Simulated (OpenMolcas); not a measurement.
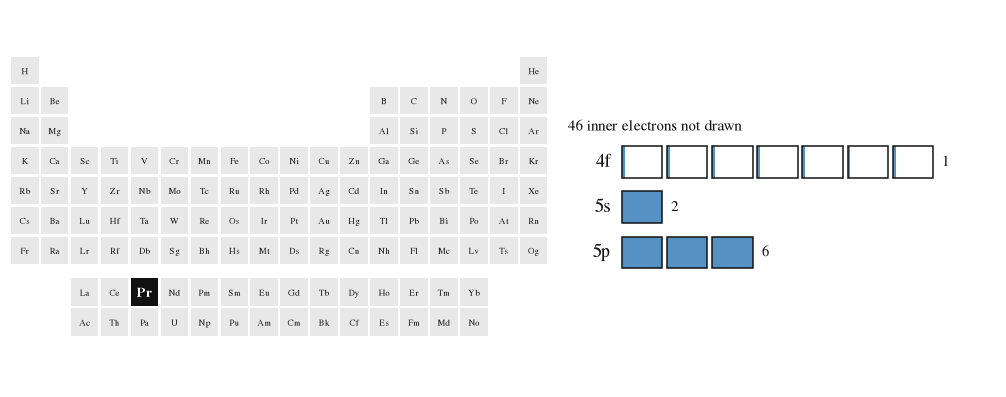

Left, the place of praseodymium in the periodic table; right, the outer shells of the leading configuration of the lowest level: a box for each of the 2l + 1 orbitals, shaded by the share of the shell that is filled, with the electron count at the right.

## Multiconfigurational calculation, with input and output: Pr⁴⁺

System: Pr⁴⁺, among 12 point charges of −0.5 e at 2.79 Å, cuboctahedron (Oh), whose field is part of the energies.
Method: state-averaged CASSCF, active space 1 electron in the shell 4f, basis ANO-RCC-VTZP, DKH2 scalar Hamiltonian, spin-orbit coupling by RASSI with atomic mean-field integrals (OpenMolcas).

## The input
```
&GATEWAY
Coord
1

Pr 0.0 0.0 0.0
Basis=ANO-RCC-VTZP
Group=XYZ
NoMove
AngMom=0.0 0.0 0.0
AMFI
XField
6 Angstrom 0
1.972828 1.972828 0.000000 -0.500000
1.972828 -1.972828 0.000000 -0.500000
0.000000 1.972828 1.972828 -0.500000
0.000000 1.972828 -1.972828 -0.500000
1.972828 0.000000 1.972828 -0.500000
1.972828 0.000000 -1.972828 -0.500000
&SEWARD
&RASSCF
FileOrb=start.orb
Symmetry=2
Spin=2
nActEl=1 0 0
Inactive=15 12
Ras2=0 7
CIRoot=7 7 1
SDav=7
CIMx=300
Iter=120 100
PrWF=0.3
OrbListing=Nothing
MaxOrb=0
>>> COPY $Project.JobIph JOB001
&RASSI
NrOfJobIphs=1 7
1 2 3 4 5 6 7
IphNames
JOB001
EJob
SpinOrbit
DIPRint=1.0
SOCoupling=1000.0
Subsets=2
Property=9
'ANGMOM' 1 'ANGMOM' 2 'ANGMOM' 3 'MLTPL  1' 1 'MLTPL  1' 2 'MLTPL  1' 3
'AMFI' 1 'AMFI' 2 'AMFI' 3
SOProperty=3
'ANGMOM' 1 'ANGMOM' 2 'ANGMOM' 3
```

The file start.orb holds starting orbitals from an earlier step. A driver script formed the levels outside the program, from RASSI's spin-orbit matrix and the active-space energies, averaged over the components of each term or state.

Run as:
```bash
OMP_NUM_THREADS=1 MOLCAS_MEM=2252 MOLCAS_PROJECT=a pymolcas a.inp > a.log  # once for each step of the input, in one work folder
```

## Output (extracts)
```
--- SEWARD ---
Basis set label: PR.ANO-RCC...8S7P5D3F2G1H.

      Electronic valence basis set:
      ------------------
      Associated Effective Charge  59.000000 au
      Associated Actual Charge     59.000000 au
      Nuclear Model: Point charge

      Shell  nPrim  nBasis  Cartesian Spherical Contaminant
         s      25       8        X
         p      22       7        X
         d      15       5                 X
         f      11       3                 X
         g       4       2                 X
         h       2       1                 X
                  Relativistic Douglas-Kroll-Hess integrals:
                    - DKH order of Hamiltonian: 2
                    - DKH order of Properties : 0
                  Atomic mean-field integrals
--- RASSCF ---
Wave function specifications:
      -----------------------------

      Number of closed shell electrons          54
      Number of electrons in active shells       1
      Max number of holes in RAS1 space          0
      Max nr of electrons in RAS3 space          0
      Number of inactive orbitals               27
      Number of active orbitals                  7
      Number of secondary orbitals              70
      Spin quantum number                      0.5
      State symmetry                             2
Orbital specifications:
      -----------------------

      Symmetry species                           1   2
                                                ag  au
      Frozen orbitals                            0   0
      Inactive orbitals                         15  12
      Active orbitals                            0   7
      RAS1 orbitals                              0   0
      RAS2 orbitals                              0   7
      RAS3 orbitals                              0   0
      Secondary orbitals                        36  34
      Deleted orbitals                           0   0
      Number of basis functions                 51  53
      Number of CSFs                             7
      Number of root(s) required                 7
      Iter CI   SX   CI       RASSCF       Energy    max ROT     max BLB   max BLB  Level Ln srch  Step   QN
          iter iter root      energy       change     param      element    value   shift minimum  type update
 Nr of preliminary CI iterations:   1
      Total energies have been shifted. Add                -9000.00 au
        1   1    9    0  -231.34955736    0.00E+00   1.67E-01*  11  24 2 -4.50E-01*  0.00   0.00    SX    NO
        2   1   11    0  -231.64614738   -2.97E-01* -7.46E-02   12  26 1  1.11E-01*  0.11   0.00    SX    NO
        3   1   10    0  -231.66276931   -1.66E-02* -4.70E-02   12  25 2 -2.80E-02*  0.00   0.00    SX    NO
        4   1   10    0  -231.66458004   -1.81E-03* -3.30E-02   12  26 1  1.37E-02*  0.05   0.00    SX    NO
        5   1   10    0  -231.66505790   -4.78E-04*  1.28E-02   12  26 1 -6.15E-03*  0.03   0.61    QN   YES
        6   1    9    0  -231.66539886   -3.41E-04*  2.37E-03   13  27 1 -9.31E-04*  0.04   1.06    QN   YES
        7   1    8    0  -231.66540024   -1.38E-06* -1.73E-03   11  25 1  2.69E-04*  0.04   0.60    QN   YES
        8   1    7    0  -231.66540152   -1.28E-06* -2.55E-04   14  28 1  1.74E-04*  0.04   0.85    QN   YES
        9   1    7    0  -231.66540162   -9.62E-08* -7.24E-05   13  27 1 -8.85E-05   0.04   0.73    QN   YES
       10   1    6    0  -231.66540164   -1.87E-08*  3.64E-05   16  28 2 -3.83E-06   0.04   0.92    QN   YES
       11   1    5    0  -231.66540164   -3.67E-10   1.38E-05   14  28 1  7.63E-06   0.04   0.60    QN   YES
      Convergence after 11 iterations
       12   1    5    0  -231.66540164   -3.58E-10   1.38E-05   12  16 2 -1.27E-06   0.04   0.60    QN   YES
      Natural orbitals and occupation numbers for root  1
      sym 2:   0.000000   0.000000   0.000000  -0.000000   1.000000   0.000000  -0.000000
      Natural orbitals and occupation numbers for root  2
      sym 2:   0.000000   0.000000   0.000000   1.000000   0.000000  -0.000000  -0.000000
      Natural orbitals and occupation numbers for root  3
      sym 2:   0.000000   0.000000  -0.000000   0.000000   0.000000   0.000000   1.000000
::    RASSCF root number  1 Total energy:  -9231.66550634
::    RASSCF root number  2 Total energy:  -9231.66550634
::    RASSCF root number  3 Total energy:  -9231.66550634
::    RASSCF root number  4 Total energy:  -9231.66533203
::    RASSCF root number  5 Total energy:  -9231.66533203
::    RASSCF root number  6 Total energy:  -9231.66533203
::    RASSCF root number  7 Total energy:  -9231.66529636
--- RASSI ---
SPIN-FREE ENERGIES:
  (Shifted by EMIN (a.u.) =      -9231.6655063384)

 SF State       Relative EMIN(au)   Rel lowest level(eV)    D:o, cm**(-1)      L_eff

     1             0.0000000000        0.0000000000              0.0000         3.0
     2             0.0000000000        0.0000000000              0.0000         3.0
     3             0.0000000000        0.0000000000              0.0000         3.0
     4             0.0001743055        0.0047430934             38.2556         3.0
     5             0.0001743055        0.0047430934             38.2556         3.0
     6             0.0001743055        0.0047430934             38.2556         3.0
     7             0.0002099745        0.0057136971             46.0841         3.0
     Dipole printing threshold changed to   1.00000000E+00
Eigenvalues of complex Hamiltonian:
   -----------------------------------
  (Shifted by EMIN (a.u.) =      -9231.6655063384)

 SO State       Relative EMIN(au)   Rel lowest level(eV)    D:o, cm**(-1)     J-value

     1            -0.0082289997        0.0000000000              0.0000         2.4
     2            -0.0082289997        0.0000000000              0.0000         2.4
     3            -0.0082289997        0.0000000004              0.0000         1.4
     4            -0.0082289997        0.0000000004              0.0000         1.4
     5            -0.0081030374        0.0034276083             27.6455         2.0
     6            -0.0081030374        0.0034276083             27.6455         2.0
     7             0.0062173504        0.3931052129           3170.6074         2.8
     8             0.0062173504        0.3931052129           3170.6074         2.8
     9             0.0063311868        0.3962028600           3195.5916         2.5
    10             0.0063311868        0.3962028600           3195.5916         2.5
    11             0.0063311868        0.3962028593           3195.5916         3.1
    12             0.0063311868        0.3962028593           3195.5916         3.1
    13             0.0064142038        0.3984618660           3213.8117         2.8
    14             0.0064142038        0.3984618660           3213.8117         2.8
Weights of the five most important spin-orbit-free states for each spin-orbit state.

 SO State  Total energy (au)           Spin-free states, spin, and weights
 -------------------------------------------------------------------------------------------------------
    1        -0.008229       3 0.5  0.3524    1 0.5  0.1531    5 0.5  0.1499    2 0.5  0.1429    6 0.5  0.1134
    2        -0.008229       3 0.5  0.3523    1 0.5  0.1531    5 0.5  0.1500    2 0.5  0.1429    6 0.5  0.1133
    3        -0.008229       2 0.5  0.2893    1 0.5  0.2791    4 0.5  0.1460    6 0.5  0.1211    5 0.5  0.0845
    4        -0.008229       2 0.5  0.2894    1 0.5  0.2791    4 0.5  0.1461    6 0.5  0.1211    5 0.5  0.0845
    5        -0.008103       7 0.5  0.4274    4 0.5  0.1909    6 0.5  0.1909    5 0.5  0.1909    1 0.5  0.0000
    6        -0.008103       7 0.5  0.4274    4 0.5  0.1909    6 0.5  0.1909    5 0.5  0.1909    1 0.5  0.0000
    7         0.006217       1 0.5  0.3333    2 0.5  0.3333    3 0.5  0.3333    5 0.5  0.0000    6 0.5  0.0000
    8         0.006217       1 0.5  0.3333    2 0.5  0.3333    3 0.5  0.3333    5 0.5  0.0000    6 0.5  0.0000
    9         0.006331       5 0.5  0.2721    6 0.5  0.2207    3 0.5  0.1942    4 0.5  0.1555    2 0.5  0.0862
   10         0.006331       5 0.5  0.2673    6 0.5  0.2190    3 0.5  0.1915    4 0.5  0.1620    2 0.5  0.0870
   11         0.006331       4 0.5  0.2725    6 0.5  0.2103    5 0.5  0.1656    1 0.5  0.1617    2 0.5  0.1479
   12         0.006331       4 0.5  0.2744    6 0.5  0.2144    1 0.5  0.1627    5 0.5  0.1595    2 0.5  0.1478
```

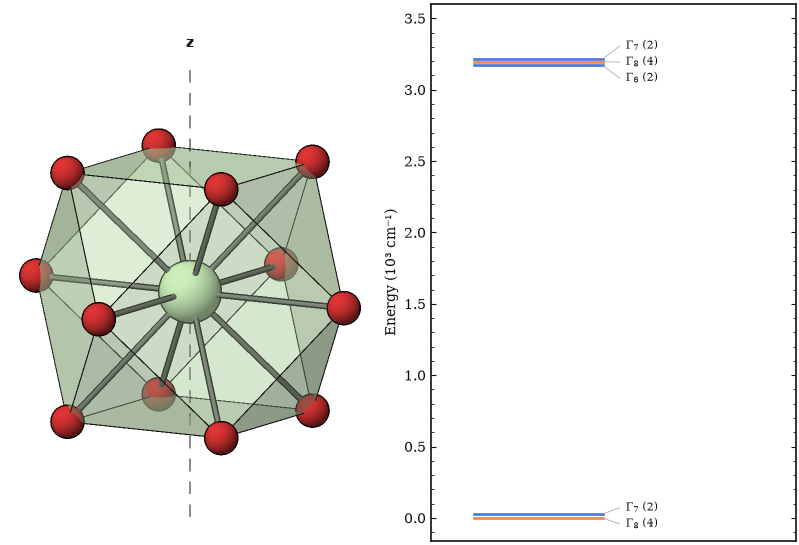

Pr⁴⁺ (4f) among 12 point charges of −0.5 e at 2.79 Å, arranged as: cuboctahedron (Oh), with its levels. Labels give the representation in O, Td, D4 or D3 as the site allows (double group for half-integer spin) where it could be assigned and, in brackets, the degeneracy; spin-free states, where drawn, share the zero of the spin-orbit levels. The ground level is Γ₈, 4-fold degenerate, 100 % from states of spin multiplicity 2, effective J = 2.50, with |mJ| = 1/2 the largest share (50 %). The next level lies at 28 cm⁻¹ (Γ₇). The lowest J multiplet spreads over 28 cm⁻¹.

## Summary

| quantity | value |
| --- | --- |
| outcome | converged |
| energy of the lowest spin-free term | −9231.66551 hartree |
| energy of the lowest spin-orbit level | −9231.67374 hartree |
| largest spread among components of a term | 0.0 cm⁻¹ |
| hardware | 1 CPU thread, shared host |
| wall time | 4.4 s |

## Remarks

Limits: point charges have no covalency.
